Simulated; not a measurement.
# Cu_i (void) in C (Fd-3m), charge +2

One charge state (+2) of a interstitial in C (Fd-3m), run in a cell of 128 host atoms with 1 Cu put in.

Method: plane-wave PAW DFT, PBEsol; relaxation and single points of a defect supercell at fixed charge in a uniform background.

**1. The structure**

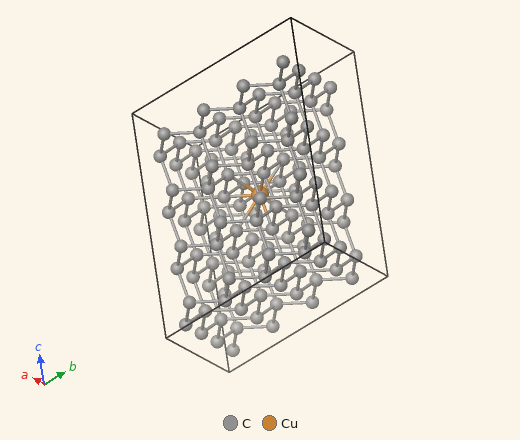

Start, viewed slightly off an axis; carbon grey, copper orange.

The cell holds 129 atoms: 128 C and 1 Cu. Cell: a = 10.052 Å, b = 10.052 Å, c = 10.052 Å, α = 60.0°, β = 60.0°, γ = 60.0°. It derives from C (space group Fd-3m). Nearest the centre at fractional (0.188, 0.688, 0.688): Cu129 at 0.00 Å, C61 at 1.54 Å, C55 at 1.54 Å, C31 at 1.54 Å, C63 at 1.54 Å, C54 at 1.78 Å, C56 at 1.78 Å, C62 at 1.78 Å. The cell carries charge +2.

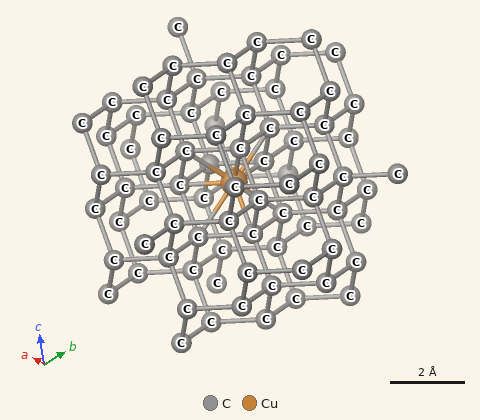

The atoms within 5 Å of the centre.

The host's dielectric constants go in as inputs: 5.87 for the electrons alone, 5.87 with the ions, from a response run on this crystal (DFPT, PBEsol) at that run's own cell.

The cell's shortest repeat is 10.1 Å.

The total moment is held at 1 μB.

**2. Relaxation, PBEsol**

Random displacements of about 0.05 Å break the site symmetry at the start, so that the relaxation can reach a distorted minimum if there is one. Forces are taken at one point at (¼, ¼, ¼). The cell holds 2 electrons fewer than the neutral one, with a uniform background that keeps it neutral on the whole. The electron count is odd, so at least one spin is unpaired; this run locks the moment at 1 μB.

qp2_M1.relax/input.yaml

```yaml
crystal:
  lattice:
    - [0.0, 1.77688093, 1.77688093]
    - [1.77688093, 0.0, 1.77688093]
    - [1.77688093, 1.77688093, 0.0]
  atoms:
    - { symbol: C, position: [0.0, 0.0, 0.0] }
    - { symbol: C, position: [0.25, 0.25, 0.25] }
  supercell: [4, 4, 4]
  defects:
    - { interstitial: { symbol: Cu, position: [0.1875, 0.6875, 0.6875] } }
total_charge: 2
basis:
  ecutwfc: 420
  xc_grid: 2
hamiltonian:
  xc: pbesol
  pseudopotentials: { kind: paw, paw: { folder: soft_1 }, xc_functional: pbe }
kpoints:
  mp_grid: { grid: [1, 1, 1], shift: [0.25, 0.25, 0.25] }
magnetization:
  spin_polarized: true
  initial_magnetization: 1
  spin_locking: { lock_magnetization: hard }
scf:
  occupations: { method: fixed }
  max_iter: 60
output:
  forces: true
  charged_corrections: { epsilon: 5.87, static_epsilon: 5.87 }
relax:
  f_tol: 0.02
  max_steps: 80
  random_displacement: { amplitude: 0.05, seed: 194 }
checkpoint:
  write: "../qp2_M1.relax.run"
  compress: false
  write_wavefunctions: true
  write_every: 100000
```

Command:

```bash
dft run input.yaml --threads 4 --pin off --max-ram 7536MiB --backend cpu --events-out ev --progress --plain --runs-dir out
```

Numbers of over 12 decimals in the logs are rounded to 6 here.

The program printed:

```text
[... repeated set-up lines and file paths are left out, and long positions are rounded to six places ...]
Engine: dft, aarch64-unknown-linux-gnu
Pseudopotentials: kind: paw
Pseudopotential: C, paw, valence charge 4, recommended cutoff 420 eV (normal), soft_1/C.paw
Pseudopotential: Cu, paw, valence charge 19, recommended cutoff 420 eV (normal), soft_1/Cu.paw
Functional definition: PBEsol
  exchange = pbesol_x
  correlation = pbesol_c
Crystal: 129 atoms, lattice volume = 718.100 Å³
Basis set: ecut = 420 eV, 14163 PW (Γ), exchange–correlation on 144×144×144 points (8 copies of the dense FFT grid, shifted against one another)
Bands: 394, of which v1, the nominal top of the filled ones, is band 265 counted from 1 (264 counted from 0)
Symmetry: 1 space group operations
k-points: 1
Non-local potential: C, projectors of the file, l = 0: 2, l = 1: 2, l = 2: 1
Non-local potential: Cu, projectors of the file, l = 0: 3, l = 1: 2, l = 2: 3, l = 3: 1
PAW form: soft (Blöchl's): semilocal exchange-correlation on the pseudo side does not see the compensation charge
PAW frozen core: C, regenerated for the run's functional, and the local potential with it (the file was generated under x = pbe(κ = 0.804, μ = 0.219515), c = pbe(β = 0.066725))
PAW frozen core: Cu, regenerated for the run's functional, and the local potential with it (the file was generated under x = pbe(κ = 0.804, μ = 0.219515), c = pbe(β = 0.066725))
PAW one-centre angular grid: C, 110 points (default); XC on 64 Gauss nodes
PAW one-centre angular grid: Cu, 590 points (default); XC on 64 Gauss nodes
Initial density: superposition of atomic densities (chi_scale 0.1, normalization cell, long waves kept (reshape's long-wave potential 0.33 eV rms))
Starting moments: Σ|m| = 1 μB on 129 of 129 sites
Initial wavefunctions: pseudopotential atomic-orbital guess
Functional: x = pbesol(κ = 0.804, μ = 0.123457), c = pbesol(β = 0.046)
SCF iter   1: F=—  HF=-38196.337631 eV  |F-HF|=—  |Δ(HF+E_count)|=         —  Δρ=7.23e-2 (↑7.23e-2 ↓7.17e-2)  dr2=1.12e2  dr2_m=1.00e-2  M=1.000 μB ∫|m|=1.001 μB  β_m=0.30  ethr=3.10e-3  ⟨swp⟩=4.0  Hψ=2654  notcnv=0  defer=246
preconditioner: auto → Resta (q_TF=auto, 2.593 Å⁻¹)  ε∞=4.4  [insulator: Δε(μ)=0.097 eV  Ē_g=17.248 eV  n_scr=180 (ndim 8)  ℏωp=31.6 eV  f_vac=0.000  ε∞_Penn≈4.4]
spin=Collinear: Resta preconditioning applied to the charge; magnetization (m = ρ↑ − ρ↓) channel mixes plain (no charge-response kernel on spin).
SCF iter   2: F=—  HF=-38176.180258 eV  |F-HF|=—  |Δ(HF+E_count)|=    2.02e1  Δρ=5.16e-2 (↑5.16e-2 ↓5.11e-2)  dr2=5.64e1  dr2_m=4.66e-3  M=1.000 μB ∫|m|=1.007 μB  β_m=0.64  ethr=3.10e-3  ⟨swp⟩=2.0  Hψ=1350  notcnv=0  defer=243
SCF iter   3: F=—  HF=-38160.284632 eV  |F-HF|=—  |Δ(HF+E_count)|=    1.59e1  Δρ=2.90e-2 (↑2.88e-2 ↓2.90e-2)  dr2=1.47e1  dr2_m=1.19e-4  M=1.000 μB ∫|m|=1.039 μB  β_m=0.49  ethr=3.10e-3  ⟨swp⟩=3.0  Hψ=1536  notcnv=0  defer=247
SCF iter   4: F=—  HF=-38154.572424 eV  |F-HF|=—  |Δ(HF+E_count)|=    5.71e0  Δρ=4.12e-3 (↑4.12e-3 ↓4.11e-3)  dr2=2.70e-1  dr2_m=2.29e-4  M=1.000 μB ∫|m|=1.044 μB  β_m=0.66  ethr=2.78e-3  ⟨swp⟩=3.0  Hψ=1353  notcnv=0  defer=252
SCF iter   5: F=—  HF=-38154.630113 eV  |F-HF|=—  |Δ(HF+E_count)|=   5.77e-2  Δρ=2.43e-3 (↑2.42e-3 ↓2.43e-3)  dr2=9.10e-2  dr2_m=4.16e-6  M=1.000 μB ∫|m|=1.045 μB  β_m=0.62  ethr=5.10e-5  ⟨swp⟩=3.0  Hψ=1079  notcnv=0  defer=255
SCF iter   6: F=—  HF=-38154.635282 eV  |F-HF|=—  |Δ(HF+E_count)|=   5.17e-3  Δρ=6.70e-4 (↑6.70e-4 ↓6.54e-4)  dr2=5.77e-3  dr2_m=6.28e-6  M=1.000 μB ∫|m|=1.046 μB  β_m=0.81  ethr=1.72e-5  ⟨swp⟩=2.0  Hψ=1078  notcnv=0  defer=255
SCF iter   7: F=—  HF=-38154.637545 eV  |F-HF|=—  |Δ(HF+E_count)|=   2.26e-3  Δρ=2.26e-4 (↑2.20e-4 ↓2.26e-4)  dr2=9.94e-4  dr2_m=8.80e-8  M=1.000 μB ∫|m|=1.046 μB  β_m=0.81  ethr=1.09e-6  ⟨swp⟩=2.0  Hψ=1321  notcnv=0  defer=255
SCF iter   8: F=—  HF=-38154.637397 eV  |F-HF|=—  |Δ(HF+E_count)|=   1.48e-4  Δρ=3.20e-5 (↑3.20e-5 ↓3.16e-5)  dr2=2.16e-5  dr2_m=1.98e-8  M=1.000 μB ∫|m|=1.046 μB  β_m=0.85  ethr=1.88e-7  ⟨swp⟩=2.0  Hψ=1069  notcnv=0  defer=255
SCF iter   9: F=—  HF=-38154.637400 eV  |F-HF|=—  |Δ(HF+E_count)|=   3.26e-6  Δρ=3.19e-5 (↑3.10e-5 ↓3.19e-5)  dr2=1.69e-5  dr2_m=2.45e-9  M=1.000 μB ∫|m|=1.046 μB  β_m=0.93  ethr=1.89e-9  ⟨swp⟩=4.0  Hψ=2191  notcnv=0
SCF iter  10: F=-38154.637395 eV  HF=-38154.637399 eV  |F-HF|=4.05e-6  |Δ(HF+E_count)|=   9.24e-7  Δρ=1.75e-5 (↑1.70e-5 ↓1.75e-5)  dr2=5.40e-6  dr2_m=6.08e-10  M=1.000 μB ∫|m|=1.046 μB  ethr=1.89e-9  ⟨swp⟩=2.0  Hψ=1911  notcnv=0
SCF 1 converged in 10 iterations: F = -38154.637395 eV  dr2 = 5.40e-6
  greatest PAW one-centre occupation: 1.003 electrons in one spin orbital (limit 2), on the Cu atom at site 128 (counted from 0), in its partial waves of l = 2
relax step   1: F+E_penalty+E_count = -38154.63739529 eV  Δ(F+E_penalty+E_count) = +0.000e0 eV  max|allowed force component| = 1.363e1 eV/Å  Δτ_max = 0.0000 Å  (10 SCF iters, dr2 threshold 1.00e-5 eV, accepted)
[... the SCF cycles and remarks between the steps are left out from here to the last step ...]
relax step   2: F+E_penalty+E_count = -38167.27951576 eV  Δ(F+E_penalty+E_count) = -1.264e1 eV  max|allowed force component| = 6.526e0 eV/Å  Δτ_max = 0.1188 Å  (7 SCF iters, dr2 threshold 1.00e-4 eV, accepted)
relax step   3: F+E_penalty+E_count = -38171.42534171 eV  Δ(F+E_penalty+E_count) = -4.146e0 eV  max|allowed force component| = 4.025e-1 eV/Å  Δτ_max = 0.1404 Å  (7 SCF iters, dr2 threshold 1.00e-4 eV, accepted)
relax step   4: F+E_penalty+E_count = -38171.40481943 eV  Δ(F+E_penalty+E_count) = +2.052e-2 eV  max|allowed force component| = 5.790e-1 eV/Å  Δτ_max = 0.0419 Å  (6 SCF iters, dr2 threshold 1.01e-5 eV, rejected (line search))
relax step   5: F+E_penalty+E_count = -38171.44314844 eV  Δ(F+E_penalty+E_count) = -1.781e-2 eV  max|allowed force component| = 1.020e-1 eV/Å  Δτ_max = 0.0191 Å  (7 SCF iters, accepted)
relax step   6: F+E_penalty+E_count = -38171.44174263 eV  Δ(F+E_penalty+E_count) = +1.406e-3 eV  max|allowed force component| = 1.234e-1 eV/Å  Δτ_max = 0.0318 Å  (7 SCF iters, dr2 threshold 6.50e-7 eV, rejected (line search))
relax step   7: F+E_penalty+E_count = -38171.44625804 eV  Δ(F+E_penalty+E_count) = -3.110e-3 eV  max|allowed force component| = 6.223e-2 eV/Å  Δτ_max = 0.0138 Å  (7 SCF iters, accepted)
relax step   8: F+E_penalty+E_count = -38171.44688907 eV  Δ(F+E_penalty+E_count) = -6.310e-4 eV  max|allowed force component| = 2.697e-2 eV/Å  Δτ_max = 0.0052 Å  (6 SCF iters, accepted)
[...]
relax step  26: F+E_penalty+E_count = -38171.44800224 eV  Δ(F+E_penalty+E_count) = -2.206e-4 eV  max|allowed force component| = 3.945e-2 eV/Å  Δτ_max = 0.0087 Å  (9 SCF iters, accepted)
relax step  27: F+E_penalty+E_count = -38171.44829934 eV  Δ(F+E_penalty+E_count) = -2.971e-4 eV  max|allowed force component| = 3.622e-2 eV/Å  Δτ_max = 0.0120 Å  (6 SCF iters, dr2 threshold 1.17e-6 eV, accepted)
relax step  28: F+E_penalty+E_count = -38171.43442085 eV  Δ(F+E_penalty+E_count) = +1.388e-2 eV  max|allowed force component| = 1.766e-1 eV/Å  Δτ_max = 0.0449 Å  (7 SCF iters, dr2 threshold 1.11e-6 eV, rejected (line search))
relax step  29: F+E_penalty+E_count = -38171.44917689 eV  Δ(F+E_penalty+E_count) = -8.776e-4 eV  max|allowed force component| = 2.963e-2 eV/Å  Δτ_max = 0.0218 Å  (7 SCF iters, accepted)
relax step  30: F+E_penalty+E_count = -38171.44951626 eV  Δ(F+E_penalty+E_count) = -3.394e-4 eV  max|allowed force component| = 3.637e-2 eV/Å  Δτ_max = 0.0281 Å  (6 SCF iters, dr2 threshold 5.87e-7 eV, accepted)
relax step  31: F+E_penalty+E_count = -38171.44975295 eV  Δ(F+E_penalty+E_count) = -2.367e-4 eV  max|allowed force component| = 2.758e-2 eV/Å  Δτ_max = 0.0053 Å  (5 SCF iters, dr2 threshold 8.85e-7 eV, accepted)
relax step  32: F+E_penalty+E_count = -38171.44895215 eV  Δ(F+E_penalty+E_count) = +8.008e-4 eV  max|allowed force component| = 1.013e-1 eV/Å  Δτ_max = 0.0091 Å  (6 SCF iters, dr2 threshold 4.38e-7 eV, rejected (line search))
SCF iter   1: F=—  HF=-38171.450820 eV  |F-HF|=—  |Δ(HF+E_count)|=         —  Δρ=2.10e-4 (↑1.98e-4 ↓2.10e-4)  dr2=7.04e-4  dr2_m=6.91e-6  M=1.000 μB ∫|m|=1.046 μB  β_m=0.30  ethr=1.41e-6  ⟨swp⟩=5.0  Hψ=1486  notcnv=0  defer=255
SCF iter   2: F=—  HF=-38171.450665 eV  |F-HF|=—  |Δ(HF+E_count)|=   1.56e-4  Δρ=1.47e-4 (↑1.39e-4 ↓1.47e-4)  dr2=3.17e-4  dr2_m=3.65e-6  M=1.000 μB ∫|m|=1.046 μB  β_m=0.60  ethr=1.33e-7  ⟨swp⟩=1.0  Hψ=804  notcnv=0  defer=255
SCF iter   3: F=—  HF=-38171.450617 eV  |F-HF|=—  |Δ(HF+E_count)|=   4.76e-5  Δρ=9.15e-5 (↑8.28e-5 ↓9.15e-5)  dr2=1.38e-4  dr2_m=2.49e-7  M=1.000 μB ∫|m|=1.046 μB  β_m=0.45  ethr=5.99e-8  ⟨swp⟩=2.0  Hψ=1076  notcnv=0  defer=241
SCF iter   4: F=—  HF=-38171.450574 eV  |F-HF|=—  |Δ(HF+E_count)|=   4.27e-5  Δρ=1.54e-5 (↑1.40e-5 ↓1.54e-5)  dr2=3.35e-6  dr2_m=3.46e-8  M=1.000 μB ∫|m|=1.046 μB  β_m=0.50  ethr=2.61e-8  ⟨swp⟩=3.0  Hψ=1080  notcnv=0  defer=241
SCF iter   5: F=—  HF=-38171.449878 eV  |F-HF|=—  |Δ(HF+E_count)|=   6.96e-4  Δρ=4.23e-6 (↑3.95e-6 ↓4.23e-6)  dr2=2.32e-7  dr2_m=3.51e-9  M=1.000 μB ∫|m|=1.046 μB  β_m=0.67  ethr=6.34e-10  ⟨swp⟩=2.0  Hψ=1076  notcnv=0  defer=241
SCF iter   6: F=-38171.449878 eV  HF=-38171.449878 eV  |F-HF|=9.79e-9  |Δ(HF+E_count)|=   1.11e-8  Δρ=1.00e-6 (↑9.35e-7 ↓1.00e-6)  dr2=1.65e-8  dr2_m=1.42e-10  M=1.000 μB ∫|m|=1.046 μB  ethr=1.89e-11  ⟨swp⟩=3.0  Hψ=1852  notcnv=0
SCF 33 converged in 6 iterations: F = -38171.449878 eV  dr2 = 1.65e-8
relax step  33: F+E_penalty+E_count = -38171.44987836 eV  Δ(F+E_penalty+E_count) = -1.254e-4 eV  max|allowed force component| = 1.789e-2 eV/Å  Δτ_max = 0.0035 Å  (6 SCF iters, accepted)
NSCF: frozen V_eff on 1 k-points
the band table was solved once a step of the walk had ended and its energy, with any forces and stress, was formed, with the checks that follow a solve (3656 applications of the Hamiltonian). They found nothing against the state; [...]
SCF converged after 6 iterations
Stability checked in part: among states of this total moment the steps that led to this state did not find it unstable. No probe was made; neither looks for a lower state of another moment (fixed_total_moment; see scf.lower_state_search)
Magnetization: 1.0000 μB (265.0000 up, 264.0000 down)
Absolute magnetization: 1.0455 μB (∫|ρ↑−ρ↓|, with the PAW one-centre terms)
Spin contamination: 0.0001 ħ² per cell (⟨S²⟩ above its minimum at these occupations)
Per-site moments (μB) at R_I (Å): [(0.00422618, 0.631986), (0.00533375, 0.631352), (0.00475264, 0.633481), [... 126 left out ...]
Free energy (F): -38171.449878 eV
Harris-Foulkes:  -38171.449878 eV  (|F-HF|=9.79e-9)
Internal energy: -38171.449878 eV  (E = F + TS)
E sigma→0 (E₀):  -38171.449878 eV
Fermi energy:    13.793006 (↑ 13.793006, ↓ 13.611183) eV
--- Per-component energies (eV) ---
  E_band       = 1943.325651
  E_kinetic    = 11790.525208
  E_local      = -14089.755434  (includes V_loc(G=0)·N_el)
  E_nonlocal   = 3841.813138
  E_hartree    = 4873.879078
  E_xc         = -6133.246599
  E_vxc        = -7601.948921  (∫ρ·V_xc dr)
  E_paw        = -14080.933332  (= ΣΔE_a)
  E_vpaw       = -1745.079417  (= ΣTr[D̂ρ^β])
  E_aug_tail   = 0.003588  (compensation charges beyond the density's cutoff)
  E_ewald      = -24376.642590
  E_core_change = 2.907065  (= ΣΔE_core)
  E_smearing   = -0.000000  (= −TS)
  E_closure    = -0.000000  (closes the sum)
  E_deformation_potential = 44.349305  (in the stress; not in F)
  Σ components = -38171.449878   (vs F -38171.449878, Δ=0.00e0)
--- Forces (eV/Å), atoms counted from 1 ---
  atom   1  C     -0.00212106    -0.00139633    -0.00307896
  atom   2  C     -0.00128750     0.00117792     0.00006173
  [... 27 atoms left out ...]
  atom  30  C      0.01366947     0.00604785    -0.01121591
  atom  31  C     -0.00042906     0.00635619    -0.00468664
  atom  32  C      0.00019054     0.00478989     0.00569281
  [... 21 atoms left out ...]
  atom  54  C      0.00438165     0.00114202     0.00521237
  atom  55  C      0.01081852     0.00562571     0.00271274
  atom  56  C     -0.00326530    -0.00381226     0.00066635
  [... 4 atoms left out ...]
  atom  61  C      0.00472560    -0.00041703    -0.00820204
  atom  62  C      0.00352087     0.00533565    -0.00173476
  atom  63  C     -0.01764741    -0.01256551     0.01370024
  [... 65 atoms left out ...]
  atom 129  Cu     0.00264157    -0.01057924    -0.01788592
  max |Σ_I F_I| component: 4.09e-5 eV/Å
--- Charged-cell corrections in eV (Makov–Payne, q = +2.000 e, ε = 5.870) ---
  F (periodic)     = -38171.449878  (uncorrected; the corrections below are reported, never added to it)
  E_corr1          = +1.582420  (monopole, q²α_M/2εL)
  F Makov-Payne    = -38169.867459  (F + E_corr1; no measured alignment; for a localised charge, not one spread in a band: unchecked)
  no potential alignment in this run, which stands beside a crystal: run the host's input off dft write-host-input, and read the two finished runs by dft place-levels (neither reads a slab, a wire or a sheet, whose cell leaves a vacuum)
--- Band table (eV) ---
  k-point 0 ↑: bands = ["-100.7732", "-58.5368", "-58.4661", "-58.2099", [... 386 left out ...] "24.7292", "24.7554", "24.7866", "24.8021"]
  k-point 0 ↓: bands = ["-100.7422", "-58.4985", "-58.4318", "-58.1933", [... 386 left out ...] "24.7415", "24.7708", "24.7986", "24.8161"]
--- Relaxed structure (33 steps of the walk, 27 accepted, 0 SCFs on fresh bases) ---
  F+E_penalty+E_count = -38171.44987836 eV   max|allowed force component| = 1.789e-2 eV/Å
  atoms:
    - { symbol: C, position: [-0.000181, -0.000238, 0.000917] }
    - { symbol: C, position: [0.062453, 0.062676, 0.062045] }
    [... 27 atoms left out ...]
    - { symbol: C, position: [0.054343, 0.820964, 0.549050] }
    - { symbol: C, position: [-0.024043, 0.749854, 0.765330] }
    - { symbol: C, position: [0.052199, 0.819315, 0.826249] }
    [... 21 atoms left out ...]
    - { symbol: C, position: [0.321047, 0.555955, 0.551686] }
    - { symbol: C, position: [0.253709, 0.485923, 0.756096] }
    - { symbol: C, position: [0.319782, 0.555545, 0.821800] }
    [... 4 atoms left out ...]
    - { symbol: C, position: [0.262836, 0.752634, 0.471814] }
    - { symbol: C, position: [0.325716, 0.821445, 0.548362] }
    - { symbol: C, position: [0.258545, 0.749936, 0.766416] }
    [... 65 atoms left out ...]
    - { symbol: Cu, position: [0.183571, 0.706671, 0.677682] }
```

The job ended after 16 min (4 threads of Arm Neoverse V1, shared host; peak memory 3.4 GiB; 63 min of CPU time).

The steps of the relaxation (22 of 33):

```
step  energy less that of the first step (eV)  largest force component (eV/Å)
   1                                   0.0000                         13.6331
   3                                 -16.7879                          0.4025
   4                                 -16.7674                          0.5790
   6                                 -16.8043                          0.1234
   7                                 -16.8089                          0.0622
   9                                 -16.7873                          0.1477
  10                                 -16.8096                          0.0137
  12                                 -16.8097                          0.0043
  13                                 -16.8097                          0.0051
  15                                 -16.8097                          0.0072
  16                                 -16.8097                          0.0064
  18                                 -16.8097                          0.0047
  19                                 -16.8097                          0.0098
  21                                 -16.8098                          0.0222
  22                                 -16.8098                          0.0595
  24                                 -16.8104                          0.0387
  25                                 -16.7451                          0.8894
  27                                 -16.8109                          0.0362
  28                                 -16.7970                          0.1766
  30                                 -16.8121                          0.0364
  31                                 -16.8124                          0.0276
  33                                 -16.8125                          0.0179
```

Relaxation steps 4, 6, 9, 25, 28, 32 were tried and not accepted.

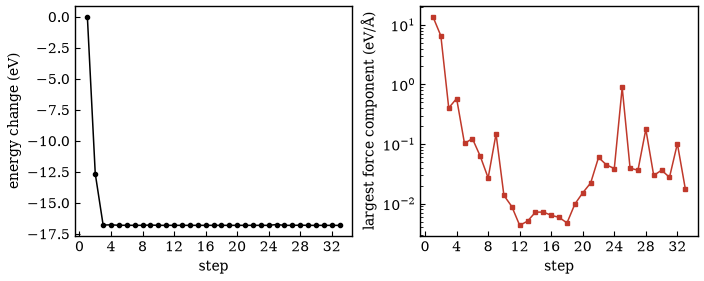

Energy and largest force along the relaxation.

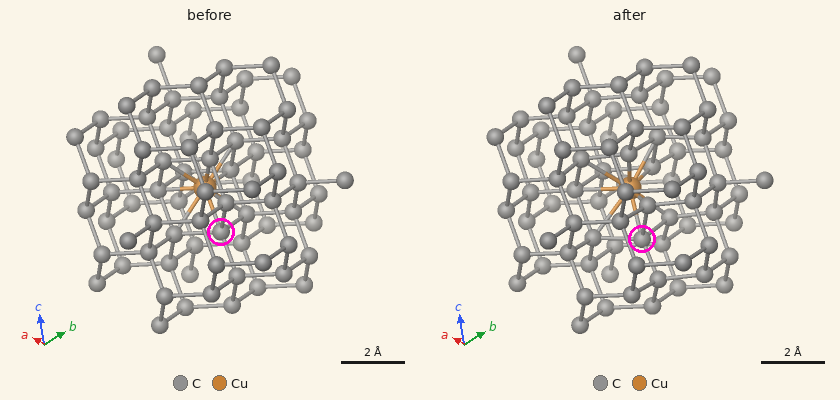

Before and after: the atoms that start within 5 Å of the centre. C61, which moves most, is ringed if it is among them.

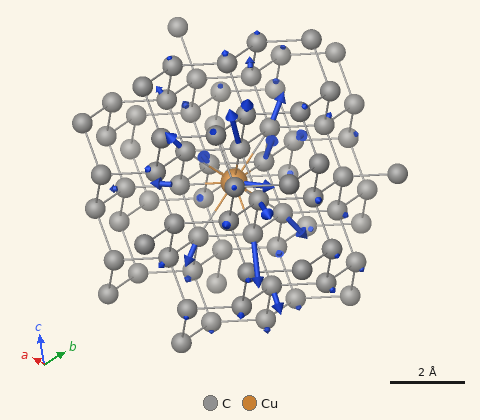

Displacements in the relaxation from the typed sites near the centre, exaggerated, the mean shift taken out; the longest in the cell stands for 0.24 Å.

The atoms that moved most (Å, from the sites as typed, ahead of the random displacement, the mean shift of all atoms taken out):

```
 atom      dx      dy      dz  length
  C61  -0.179  -0.110   0.111   0.238
  C63   0.118   0.177   0.061   0.221
  C31   0.110  -0.063  -0.171   0.213
  C62  -0.035  -0.007   0.158   0.162
Cu129   0.069  -0.098   0.109   0.162
  C30  -0.033  -0.154   0.003   0.158
  C32   0.148   0.024  -0.024   0.152
  C54  -0.121  -0.017   0.015   0.123
```

The largest force component ends at 0.0179 eV/Å, within the tolerance of 0.02 eV/Å. The energy fell by 16.81 eV, counted from the randomly displaced start.

Neighbours of Cu129 at the end:

```
atom  distance (Å)
 C61         1.701
 C63         1.715
 C31         1.720
 C55         1.812
 C62         1.831
 C30         1.839
 C32         1.865
 C54         1.971
 C56         1.996
 C24         2.005
```

(Part 1 of 2 ends here.)

[Logs are printed without paths, hosts, clocks, repeated set-up lines and the standing remarks that a program may print on its own settings, such as how far it seeks lower states.]

[Hosts, paths, dates, database ids (printed as entryN), source tags and the programs' standing remarks are cut or masked in the printed files.]

[A defect's name tells the site on which it was built; relaxed atoms can leave that site.]

[For some hosts the program warned that the k-mesh of the response run may be too coarse for force constants and the static dielectric constant; such warnings are not shown here.]
